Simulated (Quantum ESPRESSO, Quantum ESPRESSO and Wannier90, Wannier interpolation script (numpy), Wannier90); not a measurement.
# Cr: anisotropy of the anomalous Hall effect

Aim: see how the Hall vector of Cr follows the direction of the moments.

Main program and level: Quantum ESPRESSO and Wannier90; PBE, plane waves, spinors with spin–orbit coupling; Wannier interpolation.

### Step 1. The starting structure

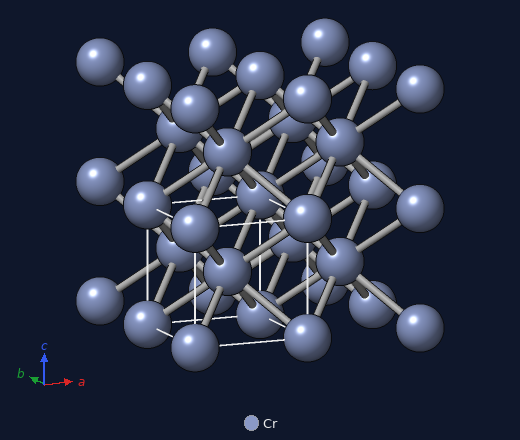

Start, viewed slightly off an axis; chromium light blue. 2×2×2 cells are drawn. This picture shows the conventional cell, with its axes. Some periodic images of atoms are drawn too.

As a file:

```cif
data_structure
_symmetry_space_group_name_H-M 'P 1'
_symmetry_Int_Tables_number 1
_cell_length_a 2.4975
_cell_length_b 2.4975
_cell_length_c 2.4975
_cell_angle_alpha 109.471
_cell_angle_beta 109.471
_cell_angle_gamma 109.471
_cell_volume 11.99
loop_
_atom_site_label
_atom_site_type_symbol
_atom_site_fract_x
_atom_site_fract_y
_atom_site_fract_z
_atom_site_occupancy
Cr1 Cr 0.00000 0.00000 0.00000 1
```

The cell is taken from the Crystallography Open Database. 

### Step 2. The state with spin–orbit coupling, Quantum ESPRESSO

Anomalous and spin Hall currents need spin–orbit coupling here, so the states are spinors from the start. The run fixes the density and the energy scale for the windows of the Wannier step. With the coupling on, the direction of the moments lowers the symmetry and decides which components may be finite.

Starting order: parallel moments, majority spin along (0.00, 0.00, 1.00).

Input file scf.in:

```
&control
  calculation = 'scf', prefix = 'w', outdir = './tmp', pseudo_dir = './pseudo'
/
&system
  ibrav = 0, nat = 1, ntyp = 1
  ecutwfc = 80
  occupations = 'smearing', smearing = 'fd', degauss = 0.003675
  nbnd = 29
  noncolin = .true., lspinorb = .true.
  starting_magnetization(1) = 0.268, angle1(1) = 0.0000, angle2(1) = 0.0000
/
&electrons
  conv_thr = 1e-09, mixing_beta = 0.4, mixing_mode = 'plain', electron_maxstep = 100
/
CELL_PARAMETERS angstrom
 -1.44195000 1.44195000 1.44195000
 1.44195000 -1.44195000 1.44195000
 1.44195000 1.44195000 -1.44195000
ATOMIC_SPECIES
 Cr 1.0 Cr.upf
ATOMIC_POSITIONS crystal
 Cr 0.00000000 0.00000000 0.00000000
K_POINTS automatic
 10 10 10 0 0 0
```

The run is started by

```bash
> OMP_NUM_THREADS=1 mpirun -n 4 pw.x -nk 4 -in scf.in > scf.out
```

What it wrote:

```text
[excerpt: banner, timings and solver notes left out]
Program PWSCF v.7.5 starts
     bravais-lattice index     =            0
     lattice parameter (alat)  =       4.7196  a.u.
     unit-cell volume          =      80.9296 (a.u.)^3
     number of atoms/cell      =            1
     number of atomic types    =            1
     number of electrons       =        14.00
     number of Kohn-Sham states=           29
[...]
Called by *egterg:
     Called by h_psi:
                                        0.00s GPU  (    1154 calls)
     General routines
     Parallel routines
=------------------------------------------------------------------------------=
   JOB DONE.
=------------------------------------------------------------------------------=
=------------------------------------------------------------------------------=
   JOB DONE.
=------------------------------------------------------------------------------=
[key lines of the parts left out:]
total magnetization       =     0.00     0.00     0.00 Bohr mag/cell
!    total energy              =    -177.98216817 Ry
the Fermi energy is    18.8650 ev
convergence has been achieved in  14 iterations
```

Elapsed: 36 s, on 4 MPI ranks of Arm Neoverse V1, shared host; 2.4 min of CPU time.

Read from the output:

```
Fermi energy           : 18.86 eV
magnetization          : 0, 0, 0 μB
absolute magnetization : 0 μB
```

The moments are lost.

### Step 3. Non-self-consistent run

This interface needs every point of a uniform mesh, without symmetry, and many empty states for the outer window.

Input file nscf.in:

```
&control
  calculation = 'nscf', prefix = 'w', outdir = './tmp', pseudo_dir = './pseudo', verbosity = 'low'
/
&system
  ibrav = 0, nat = 1, ntyp = 1
  ecutwfc = 80
  occupations = 'smearing', smearing = 'fd', degauss = 0.003675
  nbnd = 46
  noncolin = .true., lspinorb = .true.
  starting_magnetization(1) = 0.268, angle1(1) = 0.0000, angle2(1) = 0.0000
  nosym = .true., noinv = .true.
/
&electrons
  conv_thr = 1e-09, mixing_beta = 0.4, mixing_mode = 'plain', electron_maxstep = 100, diago_full_acc = .true.
/
CELL_PARAMETERS angstrom
 -1.44195000 1.44195000 1.44195000
 1.44195000 -1.44195000 1.44195000
 1.44195000 1.44195000 -1.44195000
ATOMIC_SPECIES
 Cr 1.0 Cr.upf
ATOMIC_POSITIONS crystal
 Cr 0.00000000 0.00000000 0.00000000
K_POINTS crystal
343
 0.0000000000 0.0000000000 0.0000000000 0.00291545
 0.0000000000 0.0000000000 0.1428571429 0.00291545
 0.0000000000 0.0000000000 0.2857142857 0.00291545
 ... (the rest of the uniform mesh)
```

The run is started by

```bash
> OMP_NUM_THREADS=1 mpirun -n 4 pw.x -nk 4 -in nscf.in > nscf.out
```

What it wrote:

```text
[excerpt: banner, timings and solver notes left out]
[banner, memory and clock lines left out]
     bravais-lattice index     =            0
     lattice parameter (alat)  =       4.7196  a.u.
     unit-cell volume          =      80.9296 (a.u.)^3
     number of atoms/cell      =            1
     number of atomic types    =            1
     number of electrons       =        14.00
     number of Kohn-Sham states=           46
     kinetic-energy cutoff     =      80.0000  Ry
     charge density cutoff     =     320.0000  Ry
[...]
new r_m :   0.4125 (alat units)  1.9469 (a.u.) for type    1
     The potential is recalculated from file :
     ./tmp/w.save/charge-density
     Starting wfcs are   20 randomized atomic wfcs +   26 random wfcs
     Band Structure Calculation
     End of band structure calculation
     Number of k-points >= 100: set verbosity='high' to print the bands.
     the Fermi energy is    18.8689 ev
     (compare with:    18.8650 eV, computed in scf)
     XML data file, pseudopotentials, collected wavefunctions
                                        0.00s GPU  (    2566 calls)
                                        0.00s GPU  (    2566 calls)
```

It took 98 s on 4 MPI ranks.

### Step 4. The interface to Wannier90

Overlaps between neighbouring points give spreads and the position operator; the spin matrices serve the spin current.

Input file pw2wan.in:

```
&inputpp
  outdir = './tmp', prefix = 'w', seedname = 'w'
  write_mmn = .true., write_amn = .true., write_spn = .true., spn_formatted = .true.
/
```

The run is started by

```bash
> OMP_NUM_THREADS=1 mpirun -n 4 pw2wannier90.x -in pw2wan.in > pw2wannier90.out
```

What it wrote:

```text
[excerpt: banner, timings and solver notes left out]
[banner, memory and clock lines left out]
     Reading nscf_save data
     ./tmp/w.save/
     IMPORTANT: XC functional enforced from input :
     Exchange-correlation= PBE
                           (   1   4   3   4   0   0   0)
     Any further DFT definition will be discarded
     Please, verify this is what you really want
     Reading collected, re-writing distributed wavefunctions
      Spin CASE ( non-collinear )
  Wannier mode is: standalone
  -----------------
  *** Reading nnkp
  -----------------
[...]
0.000000    0.000000    0.000000  0  1  1    1.000000
    0.000000    0.000000    0.000000  1  1  1    1.000000
[... cut ...]
  AMN calculated
  ---------------
  *** Compute  M
  ---------------
  Number of local k points =      343
     341     342     343
  MMN calculated
  ------------------
  *** Compute  Spin
  ------------------
  Number of local k points =      343
     341     342     343
  SPIN calculated
  *** Orbital terms are not computed
  *** SHC terms are not computed
  ----------------
  *** Write bands
  ----------------
  *** Plot info is not printed
  *** Parity info is not printed
  ------------
  *** Stop pp
  ------------
     Internal routines:
     Internal routines:
```

Run time: 37 s. Hardware: 4 MPI ranks.

### Step 5. Wannier90

The subspace is chosen for smoothness across the zone with the frozen states kept; with no localisation steps the functions are the projections of the trial orbitals on that subspace.

Input file w.win:

```
num_wann = 18
num_bands = 38
exclude_bands = 1-8
dis_win_max = 69.5
dis_froz_max = 21.86
dis_num_iter = 100
dis_conv_tol = 1e-7
dis_mix_ratio = 0.8
num_iter = 0
conv_tol = 1e-6
conv_window = 4
num_print_cycles = 50
guiding_centres = true
spinors = true
spn_formatted = true
write_u_matrices = true
begin projections
f=0.000000,0.000000,0.000000:s;p;d
end projections
begin unit_cell_cart
ang
 -1.44195000 1.44195000 1.44195000
 1.44195000 -1.44195000 1.44195000
 1.44195000 1.44195000 -1.44195000
end unit_cell_cart
begin atoms_frac
Cr 0.00000000 0.00000000 0.00000000
end atoms_frac
mp_grid = 7 7 7
begin kpoints
 0.0000000000 0.0000000000 0.0000000000
 0.0000000000 0.0000000000 0.1428571429
 0.0000000000 0.0000000000 0.2857142857
 ... (the rest of the uniform mesh)
end kpoints
```

The run is started by

```bash
> OMP_NUM_THREADS=1 mpirun -n 4 wannier90.x w > wannier90.out
```

What it wrote:

```text
[excerpt: banners, tables of k-points and intermediate centres left out]
                                    SYSTEM
                                    ------
                              Lattice Vectors (Ang)
                    a_1    -1.441950   1.441950   1.441950
                    a_2     1.441950  -1.441950   1.441950
                    a_3     1.441950   1.441950  -1.441950
                   Unit Cell Volume:      11.99252  (Ang^3)
                        Reciprocal-Space Vectors (Ang^-1)
                    b_1    -0.000000   2.178711   2.178711
[...]
 All done: wannier90 exiting
```

Read from the output:

- gauge-invariant spread: 11.16 Å²
- diagonal spread: 1.06e-5 Å²
- off-diagonal spread: 8.690 Å²
- total spread: 19.85 Å²

Interpolated by postw90 (geninterp) along a path through the zone, the model misses the run's bands near the Fermi energy by 5.6 meV r.m.s. (37 meV at most).

### Step 6. Interpolation on dense meshes

Now the model is summed over the zone. Several meshes show the convergence; the finer ones use the symmetry of the state to skip equivalent points.

A script takes Wannier90's subspace and gauge as they are, with no iterations of its own, and reads the exact spin matrices. Pairs of states closer than 0.02 eV are damped in the spin and orbital sums (the key broadening serves the optics alone). Meshes are rounded to multiples of the Wannier mesh, and the results are averaged over the point group, which imposes its zeros and equalities. Vectors are given as (σ_yz, σ_zx, σ_xy). The axis is that of the majority spin, which the programs print as a positive magnetization (up less down electrons); the magnetic moment of electrons points against their spin, so papers that count along it give the other sign.

Input file berry.in:

```
seed = w
model = wannier90
reduce_mesh = true
fermi_energy = 18.86498
temperature = 300
threads = 4
electrons = 6
meshes = 49 49 49  105 105 105  154 154 154
outer_window = 10.82 69.5
frozen_window = 10.82 21.86
broadening = 0.05
```

The run is started by

```bash
> python berry.py berry.in
```

What it wrote:

```text
Wannier interpolation of Berry-phase quantities

 bands 38, functions 18, k-points 343 (7 7 7), neighbours 12
 states in the outer window: 30 to 36; frozen: 10 to 12
 subspace: Omega_I = 11.1648 A^2 [...]; least singular value of the projections 1.70e-01; [...]; share on the trial orbitals 0.9932
 total spread 19.8544 A^2
   n      centre (A)                     spread (A^2)
   1    0.0000    0.0000    0.0000     1.7568
   2    0.0000    0.0000    0.0000     1.7568
   3    0.0000    0.0000    0.0000     1.6971
   4    0.0000    0.0000    0.0000     1.6971
   5    0.0000    0.0000    0.0000     1.6971
   6    0.0000    0.0000    0.0000     1.6971
[...]
sums are averaged over 96 operations of the point group (48 with time reversal)
 Fermi level of the model for 6 electrons at 300 K: 18.8330 eV (-32 meV from the typed one)
 model ready after 6 s

 anomalous Hall conductivity at the Fermi level (S/cm)
   mesh            T = 0: yz          zx          xy    |  T: yz          zx          xy       seconds   points summed
   49   49   49          0.0         0.0         0.0  |         0.0         0.0         0.0      16.5    117649
  105  105  105          0.0         0.0         0.0  |         0.0         0.0         0.0       6.0     41160
  154  154  154          0.0         0.0         0.0  |         0.0         0.0         0.0      16.1    112504
 mesh 49 49 49: spin Hall z:xy x:yz y:zx    -161.5    -161.5    -161.5; orbital    4673.7    4673.7    4673.7; Nernst   0.000   0.000   0.000
 mesh 105 105 105: spin Hall z:xy x:yz y:zx    -160.4    -160.4    -160.4; orbital    4674.6    4674.6    4674.6; Nernst   0.000   0.000   0.000
 mesh 154 154 154: spin Hall z:xy x:yz y:zx    -160.3    -160.3    -160.3; orbital    4674.3    4674.3    4674.3; Nernst   0.000   0.000   0.000
 largest part removed by the averaging on the shifted mesh 49 49 49 (noise of model and mesh): ahc 0, shc 8, ohc 6

 at the Fermi level, T = 300 K: states below 6.000, density of states 0.688 /eV a cell
[...]
plasma energies xx yy zz (eV):    6.646    6.646    6.646
[...]
spin Hall conductivity ((hbar/e) S/cm); rows current, columns field
   x         0.0        0.0        0.0
             0.0        0.0     -160.3
             0.0      160.3        0.0
   y         0.0        0.0      160.3
             0.0        0.0        0.0
          -160.3        0.0        0.0
   z         0.0     -160.3        0.0
           160.3        0.0        0.0
             0.0        0.0        0.0
 orbital (atom-centred) Hall conductivity ((hbar/e) S/cm); rows current, columns field
   x         0.0        0.0        0.0
             0.0        0.0     4674.3
             0.0    -4674.3        0.0
   y         0.0        0.0    -4674.3
             0.0        0.0        0.0
          4674.3        0.0        0.0
   z         0.0     4674.3        0.0
         -4674.3        0.0        0.0
             0.0        0.0        0.0
[...]
done after 45 s
```

Elapsed: 45 s, on 4 threads; peak memory 0.49 GiB; 2.8 min of CPU time.

Counting electrons on the dense mesh moves the Fermi energy by -32 meV from the typed one; the mesh and smearing of the self-consistent run and the miss of the model all enter. All sums of the script use the moved value.

The model follows the run's bands within 1.5 eV of the Fermi energy to 5.6 meV r.m.s. and 37 meV at worst, inside the 50 and 400 meV that were set as limits.

On the meshes from coarse to fine the spin Hall component z:xy at 300 K reads -162, -160 and -160 (hbar/e) S/cm. The last step changes it by under 1 %, so at the Fermi energy the sum has settled for this model.

T = 300 K, mesh [154, 154, 154]. Spin Hall conductivity, z:xy = x:yz = y:zx against shift of the Fermi energy, zero at the neutral filling:

```tsv
shift of the Fermi energy (eV)	spin Hall conductivity, z:xy = x:yz = y:zx ((hbar/e) S/cm)
-1.50	-298
-1.25	-71.7
-1.00	-129
-0.75	-214
-0.50	-228
-0.25	-194
0.00	-160
0.25	-142
0.50	-122
0.75	-95.9
1.00	165
1.25	398
1.50	75.3
```

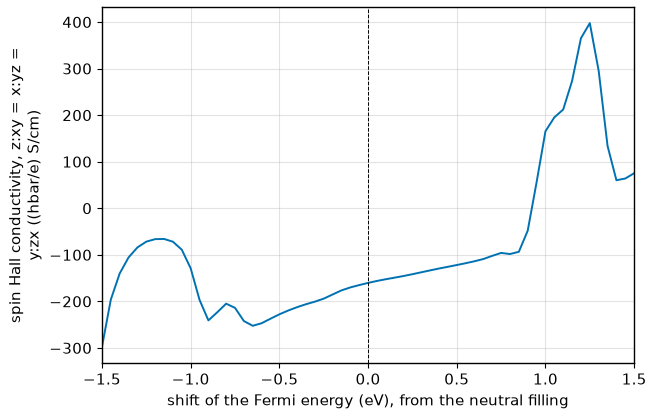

Spin Hall conductivity, z:xy = x:yz = y:zx, plotted against shift of the Fermi energy.

(Continued in part 2 of 2.)

[Logs and program files are shortened in this print: banners, set-up blocks, solver, clock and traceback lines can be left out without a mark of their own.]

[Logs are printed without paths, hosts, clocks, repeated set-up lines and the standing remarks that a program may print on its own settings, such as how far it seeks lower states.]

[Hosts, paths, dates, database ids (printed as entryN), source tags and the programs' standing remarks are cut or masked in the printed files.]

[Where a cell is said to come from a database of computed structures, the database is the Materials Project.]

[Lattice constants of own cells that a recipe calls measured were typed without a cited source.]
